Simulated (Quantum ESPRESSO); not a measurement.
# CaF2 (Fluorite): functionals and potentials for phonons, part 3 of 6

Wanted: the same phonon run on CaF2 (Fluorite) at several levels.

Quantum ESPRESSO 7.5; DFT LDA, scalar-relativistic, plane waves, PseudoDojo norm-conserving pseudopotentials.

So far, mean static dielectric tensor (ions relaxed, fixed cell): step 6 (modes with the sum rule) 7.25.

## Step 8: Relaxation, PBE, PseudoDojo NC

Each level has its own equilibrium cell, and frequencies belong to that cell.

The potential files change with the level, under the same file names as before.

This step: DFT PBE, scalar-relativistic, plane waves, PseudoDojo norm-conserving pseudopotentials (Quantum ESPRESSO 7.5).

The input, relax.in:

```
&CONTROL
  calculation   = 'vc-relax'
  prefix        = 'x'
  outdir        = './tmp'
  pseudo_dir    = './pseudo'
  tprnfor       = .true.
  tstress       = .true.
  forc_conv_thr = 2.0d-05
  etot_conv_thr = 1.0d-07
  nstep         = 40
/
&SYSTEM
  ibrav       = 2
  celldm(1)   = 10.05414028
  nat         = 3
  ntyp        = 2
  ecutwfc     = 101
  occupations = 'fixed'
  nbnd        = 14
/
&ELECTRONS
  conv_thr         = 1.0d-11
  mixing_beta      = 0.7
  electron_maxstep = 100
/
&IONS
/
&CELL
  press_conv_thr = 0.2
/
ATOMIC_SPECIES
 Ca     40.0780  Ca.upf
 F      18.9984  F.upf
ATOMIC_POSITIONS crystal
 Ca     0.000000000   0.000000000   0.000000000
 F      0.750000000   0.750000000   0.750000000
 F      0.250000000   0.250000000   0.250000000
K_POINTS automatic
 6 6 6 0 0 0
```

Launch:

```console
> OMP_NUM_THREADS=1 mpirun -n 4 pw.x -nk 4 -in relax.in > relax.out
```

The log of the run:

```text
[banners, grids, parts of the stress and lines that vanish by symmetry left out]
[banner, memory and clock lines left out]
Program PWSCF v.7.5

[...]
kinetic-energy cutoff     =     101.0000  Ry
     charge density cutoff     =     404.0000  Ry
     scf convergence threshold =      1.0E-11
[...]
energy convergence thresh.=      1.0E-07
     force convergence thresh. =      2.0E-05
     press convergence thresh. =      2.0E-01
     Exchange-correlation= PBE
                           (   1   4   3   4   0   0   0)
[...]
48 Sym. Ops., with inversion, found
[...]
number of k points=    16
[...]
End of self-consistent calculation
[...]
highest occupied, lowest unoccupied level (ev):     4.1964   12.0172
!    total energy              =    -176.56310436 Ry
[...]
convergence has been achieved in  11 iterations
[...]
press convergence thresh. =      2.0E-01
     Exchange-correlation= PBE
                           (   1   4   3   4   0   0   0)
[...]
48 Sym. Ops., with inversion, found
[...]
number of k points=    16
[...]
c_bands:  1 eigenvalues not converged
     c_bands:  1 eigenvalues not converged
     c_bands:  1 eigenvalues not converged
[...]
End of self-consistent calculation
[...]
highest occupied, lowest unoccupied level (ev):     3.1787   10.3736
!    total energy              =    -176.57150014 Ry
[...]
convergence has been achieved in  16 iterations
[...]
atom    1 type  1   force =     0.00000000    0.00000000    0.00000000
     atom    2 type  2   force =     0.00000000    0.00000000    0.00000000
     atom    3 type  2   force =    -0.00000000    0.00000000   -0.00000000
     Total force =     0.000000     Total SCF correction =     0.000000
[...]
total   stress  (Ry/bohr**3)                   (kbar)     P=        0.03
[...]
XML data file, charge density, pseudopotentials, collected wavefunctions
```

Run time: 21 s. Hardware: 4 MPI ranks of Intel Xeon 6975P-C (Granite Rapids), shared host; 83 s of CPU time.

Step by step:

| step | energy less that of the first step (eV) | largest force (eV/Å) | pressure (GPa) | volume (Å³) |
| --- | --- | --- | --- | --- |
| 1 | 0.0000 | 0.0000 | 9.95 | 37.65 |
| 2 | -0.0861 | 0.0000 | 4.49 | 39.59 |
| 3 | -0.1133 | 0.0000 | 0.64 | 41.35 |
| 4 | -0.1139 | 0.0000 | 0.05 | 41.65 |
| 5 | -0.1139 | 0.0000 | 0.00 | 41.68 |
| 6 | -0.1139 | 0.0000 | 0.00 | 41.68 |
| 7 | -0.1142 | 0.0000 | 0.00 | 41.68 |

```csv
"conventional cell, symmetrised",before,after,change
a (Å),5.320,5.504,+3.4 %
b (Å),5.320,5.504,+3.4 %
c (Å),5.320,5.504,+3.4 %
volume (Å³/atom),12.55,13.89,+10.7 %
```

Final coordinates:

```
CELL_PARAMETERS angstrom
-2.75187 0.00000 2.75187
0.00000 2.75187 2.75187
-2.75187 2.75187 0.00000
ATOMIC_POSITIONS crystal
Ca 0.00000 0.00000 0.00000
F 0.75000 0.75000 0.75000
F 0.25000 0.25000 0.25000
```

Read from the output:

```yaml
volume_per_atom: 13.89 Å³
pressure: 0.003000 GPa
gap_on_the_k_mesh: 7.195 eV
```

The volume changes by +10.7 % from the cell with which this run began.

## Step 9: Ground state, PBE, PseudoDojo NC

The input, scf.in:

```
&CONTROL
  calculation = 'scf'
  prefix      = 'x'
  outdir      = './tmp'
  pseudo_dir  = './pseudo'
  tprnfor     = .true.
  tstress     = .true.
/
&SYSTEM
  ibrav       = 2
  celldm(1)   = 10.40056431
  nat         = 3
  ntyp        = 2
  ecutwfc     = 84.0
  occupations = 'fixed'
  nbnd        = 14
/
&ELECTRONS
  conv_thr         = 1.0d-12
  mixing_beta      = 0.7
  electron_maxstep = 100
/
ATOMIC_SPECIES
 Ca     40.0780  Ca.upf
 F      18.9984  F.upf
ATOMIC_POSITIONS crystal
 Ca     0.000000000   0.000000000   0.000000000
 F      0.750000000   0.750000000   0.750000000
 F      0.250000000   0.250000000   0.250000000
K_POINTS automatic
 8 8 8 0 0 0
```

Launch:

```console
> OMP_NUM_THREADS=1 mpirun -n 4 pw.x -nk 4 -in scf.in > scf.out
```

The log of the run:

```text
[banners, grids, parts of the stress and lines that vanish by symmetry left out]
[banner, memory and clock lines left out]
Program PWSCF v.7.5

[...]
kinetic-energy cutoff     =      84.0000  Ry
     charge density cutoff     =     336.0000  Ry
     scf convergence threshold =      1.0E-12
[...]
Exchange-correlation= PBE
                           (   1   4   3   4   0   0   0)
[...]
48 Sym. Ops., with inversion, found
[...]
number of k points=    29
[...]
End of self-consistent calculation
[...]
highest occupied, lowest unoccupied level (ev):     3.1787   10.3736
!    total energy              =    -176.57145470 Ry
[...]
convergence has been achieved in  13 iterations
[...]
atom    1 type  1   force =     0.00000000    0.00000000    0.00000000
     atom    2 type  2   force =     0.00000000   -0.00000000    0.00000000
     atom    3 type  2   force =    -0.00000000    0.00000000   -0.00000000
     Total force =     0.000000     Total SCF correction =     0.000000
[...]
total   stress  (Ry/bohr**3)                   (kbar)     P=        0.01
[...]
XML data file, charge density, pseudopotentials, collected wavefunctions
```

It took 7.9 s on 4 MPI ranks.

Numbers from this step:

- pressure: 0.001 GPa

## Step 10: Zone-centre response, PBE, PseudoDojo NC

It starts from a fresh copy of the ground state of step 9.

The input, ph.in:

```
phonons
&INPUTPH
  prefix = 'x'
  outdir = './tmp'
  fildyn = 'g.dyn'
  tr2_ph = 1.0d-18
  epsil  = .true.
/
0.000000000000 0.000000000000 0.000000000000
```

Launch:

```console
> OMP_NUM_THREADS=1 mpirun -n 4 ph.x -nk 4 -in ph.in > ph.out
```

The log of the run:

```text
[banners, grids, parts of the stress and lines that vanish by symmetry left out]
[banner, memory and clock lines left out]
Program PHONON v.7.5

[...]
Exchange-correlation= PBE
                           (   1   4   3   4   0   0   0)
[...]
kinetic-energy cut-off    =      84.0000  Ry
     charge density cut-off    =     336.0000  Ry
     convergence threshold     =      1.0E-18
[...]
Exchange-correlation= PBE
                           (   1   4   3   4   0   0   0)
[...]
q = (   0.0000000   0.0000000   0.0000000 )
     49 Sym.Ops. (with q -> -q+G )
     G cutoff =  920.6474  (  29363 G-vectors)     FFT grid: ( 45, 45, 45)
     number of k points=    29
[...]
Mode symmetry, O_h (m-3m)  point group:
[...]
Dielectric constant
[...]
End of electric fields calculation
          Dielectric constant in cartesian axis
          (       2.257602571      -0.000000000      -0.000000000 )
[...]
Effective charges Sum: Mean:        0.00048
[...]
Effective charges (d Force / dE) in cartesian axis with asr applied:
           atom    1  Ca    Mean Z*:        2.36506
[...]
atom    2  F     Mean Z*:       -1.18253
[...]
atom    3  F     Mean Z*:       -1.18253
[...]
q = (    0.000000000   0.000000000   0.000000000 )
[...]
freq (    1) =       0.147631 [THz] =       4.924431 [cm-1]
     freq (    2) =       0.147631 [THz] =       4.924431 [cm-1]
     freq (    3) =       0.147631 [THz] =       4.924431 [cm-1]
     freq (    4) =       6.877222 [THz] =     229.399446 [cm-1]
     freq (    5) =       6.877222 [THz] =     229.399446 [cm-1]
     freq (    6) =       6.877222 [THz] =     229.399446 [cm-1]
     freq (    7) =       9.190200 [THz] =     306.552067 [cm-1]
     freq (    8) =       9.190200 [THz] =     306.552067 [cm-1]
     freq (    9) =       9.190200 [THz] =     306.552067 [cm-1]
[...]
Mode symmetry, O_h (m-3m)  point group:
     freq (   1-   3) =          4.9  [cm-1]   --> T_1u G_15  G_4- I
     freq (   4-   6) =        229.4  [cm-1]   --> T_1u G_15  G_4- I
     freq (   7-   9) =        306.6  [cm-1]   --> T_2g G_25' G_5+ R
```

Elapsed: 2.3 min, on 4 MPI ranks; 9.1 min of CPU time.

Read from the output:

* miss of the charge sum rule: 4.80e-4 e
* largest acoustic frequency at the zone centre before the sum rule: 4.92 cm⁻¹
* highest optical zone-centre mode (no LO-TO term): 306.6 cm⁻¹
* lowest optical zone-centre mode: 229.4 cm⁻¹
* mean high-frequency dielectric constant: 2.258
* largest Born charge in size (third of the trace): 2.365 e

Born charge (rows field, columns displacement), before the sum rule (e), principal values of the symmetric part by kind of site:

```
atom  atoms with these values    low  middle   high   mean
 Ca1                        1   2.37    2.37   2.37   2.37
  F2                        2  -1.18   -1.18  -1.18  -1.18
```

In full for Ca1:

```
2.37 0.00 0.00
0.00 2.37 0.00
0.00 0.00 2.37
```

The acoustic modes at Γ come out as far as 4.9 cm⁻¹ from zero, where they should vanish, a small numerical error; the Born charges miss their sum rule by 4.8e-4 e, which is good.

## Step 11: Zone-centre analysis, PBE, PseudoDojo NC

The input, dynmat.in:

```
&INPUT
  fildyn = 'g.dyn'
  asr    = 'simple'
  fileig = 'dynmat.eig'
  lperm  = .true.
/
```

Launch:

```console
> dynmat.x -in dynmat.in > dynmat.out
```

The log of the run:

```text
[banners, grids, parts of the stress and lines that vanish by symmetry left out]
[banner, memory and clock lines left out]
Program DYNMAT v.7.5

     Reading Dynamical Matrix from file g.dyn
     ...Force constants read
     ...epsilon and Z* read
     A direction for q was not specified:TO-LO splitting will be absent

     Polarizability (A^3 units)
     multiply by 0.704622 for Clausius-Mossotti correction
         4.171072   -0.000000   -0.000000
        -0.000000    4.171072    0.000000
[...]
IR activities are in (D/A)^2/amu units

# mode   [cm-1]    [THz]      IR
    1     -0.00   -0.0000    0.0000
    2     -0.00   -0.0000    0.0000
[...]
8    306.52    9.1893    0.0000
    9    306.52    9.1893    0.0000

Electronic dielectric permittivity tensor (relative, adimensional)
[...]
... with zone-center polar mode contributions
[...]
-0.000000    8.694287    0.000000
        -0.000000    0.000000    8.694287

[end of the log left out, with the tail of the file of modes that dynmat.x writes under the same name]
```

Wall time 0.66 s (1 thread).

Read from the output:

```yaml
highest_optical_zone_centre_mode_no_lo_to_term: 306.5 cm⁻¹
lowest_optical_zone_centre_mode: 229.3 cm⁻¹
mean_static_dielectric_constant: 8.694
```

Unit eigenvectors of the mass-weighted matrix after the sum rule; no LO-TO term. The modes at Γ (shares of kinetic energy by element, %):

| mode | frequency (cm⁻¹) | symmetry | Ca % | F % |
| --- | --- | --- | --- | --- |
| 1 | 0.0 | acoustic | 51 | 49 |
| 2 | 0.0 | acoustic | 51 | 49 |
| 3 | 0.0 | acoustic | 51 | 49 |
| 4 | 229.4 | T1u | 49 | 51 |
| 5 | 229.4 | T1u | 49 | 51 |
| 6 | 229.4 | T1u | 49 | 51 |
| 7 | 306.5 | T2g | 0 | 100 |
| 8 | 306.5 | T2g | 0 | 100 |
| 9 | 306.5 | T2g | 0 | 100 |

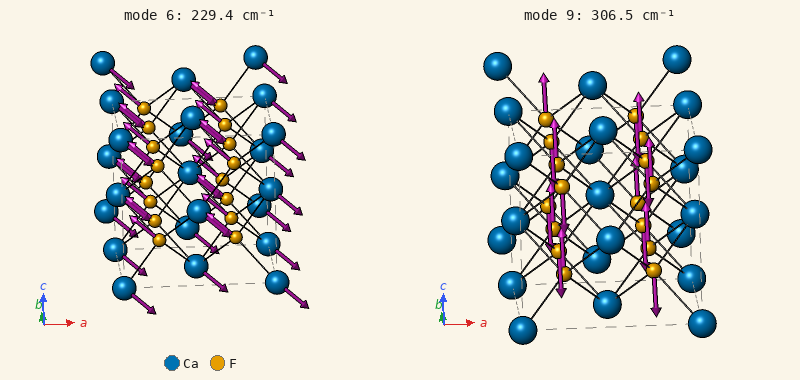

Displacement patterns of modes 6 and 9 at Γ; arrows are exaggerated. 1×2×1 conventional cells are drawn. Some periodic images of atoms are drawn too.

With PBE and PseudoDojo NC the highest optical mode lies at 307 cm⁻¹, -9.7 % from the first level, in a cell 10.7 % larger.

## Step 12: Check by a frozen phonon, PBE, PseudoDojo NC

The atoms are moved along one mode, by 0.015 Å at most in any Cartesian component, and the restoring forces give its frequency without the response code: a check of the response kernel of this functional.

The input, frozen.in:

```
&CONTROL
  calculation = 'scf'
  prefix      = 'x'
  outdir      = './tmp'
  pseudo_dir  = './pseudo'
  tprnfor     = .true.
/
&SYSTEM
  ibrav       = 2
  celldm(1)   = 10.40056431
  nat         = 3
  ntyp        = 2
  ecutwfc     = 84.0
  occupations = 'fixed'
  nbnd        = 14
/
&ELECTRONS
  conv_thr         = 1.0d-11
  mixing_beta      = 0.7
  electron_maxstep = 100
/
ATOMIC_SPECIES
 Ca     40.0780  Ca.upf
 F      18.9984  F.upf
ATOMIC_POSITIONS crystal
 Ca     0.000000000   0.000000000   0.000000000
 F      0.752363019   0.753087818   0.747786159
 F      0.247636981   0.246912182   0.252213841
K_POINTS automatic
 8 8 8 0 0 0
```

Launch:

```console
> OMP_NUM_THREADS=1 mpirun -n 4 pw.x -nk 4 -in frozen.in > frozen.out
```

The log of the run:

```text
[banner, memory and clock lines left out]
Program PWSCF v.7.5

     G-vector sticks info

     bravais-lattice index     =            2
     lattice parameter (alat)  =      10.4006  a.u.
     unit-cell volume          =     281.2618 (a.u.)^3
     number of atoms/cell      =            3
     number of atomic types    =            2
     number of electrons       =        24.00
     number of Kohn-Sham states=           14
     kinetic-energy cutoff     =      84.0000  Ry
     charge density cutoff     =     336.0000  Ry
     scf convergence threshold =      1.0E-11
     mixing beta               =       0.7000
     number of iterations used =            8  plain     mixing
     Exchange-correlation= PBE
                           (   1   4   3   4   0   0   0)

     celldm(1)=  10.400564  celldm(2)=   0.000000  celldm(3)=   0.000000
     celldm(4)=   0.000000  celldm(5)=   0.000000  celldm(6)=   0.000000

     crystal axes: (cart. coord. in units of alat)
               a(1) = (  -0.500000   0.000000   0.500000 )
               a(2) = (   0.000000   0.500000   0.500000 )
               a(3) = (  -0.500000   0.500000   0.000000 )

     reciprocal axes: (cart. coord. in units 2 pi/alat)
               b(1) = ( -1.000000 -1.000000  1.000000 )
               b(2) = (  1.000000  1.000000  1.000000 )
               b(3) = ( -1.000000  1.000000 -1.000000 )

     PseudoPot. # 1 for Ca read from file:
     ./pseudo/Ca.upf
     Pseudo is Norm-conserving + core correction, Zval = 10.0
     Using radial grid of 1766 points,  6 beta functions with:
                l(1) =   0
                l(2) =   0
                l(3) =   1
                l(4) =   1
                l(5) =   2
                l(6) =   2

     PseudoPot. # 2 for F  read from file:
     ./pseudo/F.upf
     Pseudo is Norm-conserving + core correction, Zval =  7.0
     Using radial grid of  832 points,  5 beta functions with:
                l(1) =   0
                l(2) =   0
                l(3) =   1
                l(4) =   1
                l(5) =   2

     atomic species   valence    mass     pseudopotential
     Ca               10.00    40.07800     Ca( 1.00)
     F                 7.00    18.99840     F ( 1.00)

      2 Sym. Ops., with inversion, found

   Cartesian axes

     site n.     atom                  positions (alat units)
         1        Ca     tau(   1) = (   0.0000000   0.0000000   0.0000000  )
         2        F      tau(   2) = (  -0.7500746   0.7504370   0.7527254  )
         3        F      tau(   3) = (  -0.2499254   0.2495630   0.2472746  )

     number of k points=   260

     Number of k-points >= 100: set verbosity='high' to print them.

     Dense  grid:    29363 G-vectors     FFT dimensions: (  45,  45,  45)

     Initial potential from superposition of free atoms

     starting charge      23.9951, renormalised to      24.0000
     Starting wfcs are   13 randomized atomic wfcs +    1 random wfcs

     per-process dynamical memory:    77.4 Mb

     Self-consistent Calculation

     iteration #  1     ecut=    84.00 Ry     beta= 0.70
     Davidson diagonalization with overlap
     ethr =  1.00E-02,  avg # of iterations =  6.6

     total energy              =    -176.40243277 Ry
     estimated scf accuracy    <       0.34736726 Ry

     iteration #  2     ecut=    84.00 Ry     beta= 0.70
     Davidson diagonalization with overlap
     ethr =  1.45E-03,  avg # of iterations =  4.1

     total energy              =    -176.50478036 Ry
     estimated scf accuracy    <       0.31628400 Ry

     iteration #  3     ecut=    84.00 Ry     beta= 0.70
     Davidson diagonalization with overlap
     ethr =  1.32E-03,  avg # of iterations =  2.0

     total energy              =    -176.56809342 Ry
     estimated scf accuracy    <       0.00209720 Ry

     iteration #  4     ecut=    84.00 Ry     beta= 0.70
     Davidson diagonalization with overlap
     c_bands:  1 eigenvalues not converged
     c_bands:  1 eigenvalues not converged
     ethr =  8.74E-06,  avg # of iterations = 11.6

     total energy              =    -176.57153259 Ry
     estimated scf accuracy    <       0.00331425 Ry

     iteration #  5     ecut=    84.00 Ry     beta= 0.70
     Davidson diagonalization with overlap
     ethr =  8.74E-06,  avg # of iterations =  2.3

     total energy              =    -176.57115398 Ry
     estimated scf accuracy    <       0.00115690 Ry

     iteration #  6     ecut=    84.00 Ry     beta= 0.70
     Davidson diagonalization with overlap
     ethr =  4.82E-06,  avg # of iterations =  3.8

     total energy              =    -176.57131280 Ry
     estimated scf accuracy    <       0.00006018 Ry

     iteration #  7     ecut=    84.00 Ry     beta= 0.70
     Davidson diagonalization with overlap
     c_bands:  2 eigenvalues not converged
     c_bands:  1 eigenvalues not converged
     c_bands:  1 eigenvalues not converged
     ethr =  2.51E-07,  avg # of iterations =  6.8

     total energy              =    -176.57134288 Ry
     estimated scf accuracy    <       0.00000031 Ry

     iteration #  8     ecut=    84.00 Ry     beta= 0.70
     Davidson diagonalization with overlap
     c_bands:  1 eigenvalues not converged
     ethr =  1.29E-09,  avg # of iterations =  5.4

     total energy              =    -176.57134307 Ry
     estimated scf accuracy    <       0.00000057 Ry

     iteration #  9     ecut=    84.00 Ry     beta= 0.70
     Davidson diagonalization with overlap
     ethr =  1.29E-09,  avg # of iterations =  2.5

     total energy              =    -176.57134317 Ry
     estimated scf accuracy    <          5.8E-09 Ry

     iteration # 10     ecut=    84.00 Ry     beta= 0.70
     Davidson diagonalization with overlap
     ethr =  2.44E-11,  avg # of iterations =  4.3

     total energy              =    -176.57134318 Ry
     estimated scf accuracy    <          1.0E-10 Ry

     iteration # 11     ecut=    84.00 Ry     beta= 0.70
     Davidson diagonalization with overlap
     ethr =  4.25E-13,  avg # of iterations =  3.4

     End of self-consistent calculation

     Number of k-points >= 100: set verbosity='high' to print the bands.

     highest occupied, lowest unoccupied level (ev):     3.1801   10.3724

!    total energy              =    -176.57134318 Ry
     estimated scf accuracy    <          1.8E-12 Ry

     The total energy is the sum of the following terms:
     one-electron contribution =     -65.79006051 Ry
     hartree contribution      =      45.41088325 Ry
     xc contribution           =     -37.05481819 Ry
     ewald contribution        =    -119.13734773 Ry

     convergence has been achieved in  11 iterations

     Forces acting on atoms (cartesian axes, Ry/au):

     atom    1 type  1   force =     0.00000000    0.00000000    0.00000000
     atom    2 type  2   force =     0.00012098   -0.00061669   -0.00383433
     atom    3 type  2   force =    -0.00012098    0.00061669    0.00383433

     Total force =     0.005495     Total SCF correction =     0.000000

     XML data file, charge density, pseudopotentials, collected wavefunctions
```

Elapsed: 46 s, on 4 MPI ranks; 3 min of CPU time.

This step gave:

* gap on the k-mesh: 7.192 eV
* frequency from the forces: 306.7 cm⁻¹
* frequency from linear response: 306.5 cm⁻¹

The forces give 306.7 cm⁻¹ against 306.5 cm⁻¹ from linear response after the sum rule.

[end of part 3 of 6]

[Host names and launcher messages were left out of these logs when they were recorded.]

[Logs are printed without paths, hosts, clocks, repeated set-up lines and the standing remarks that a program may print on its own settings, such as how far it seeks lower states.]

[Hosts, paths, dates, database ids (printed as entryN), source tags and the programs' standing remarks are cut or masked in the printed files.]
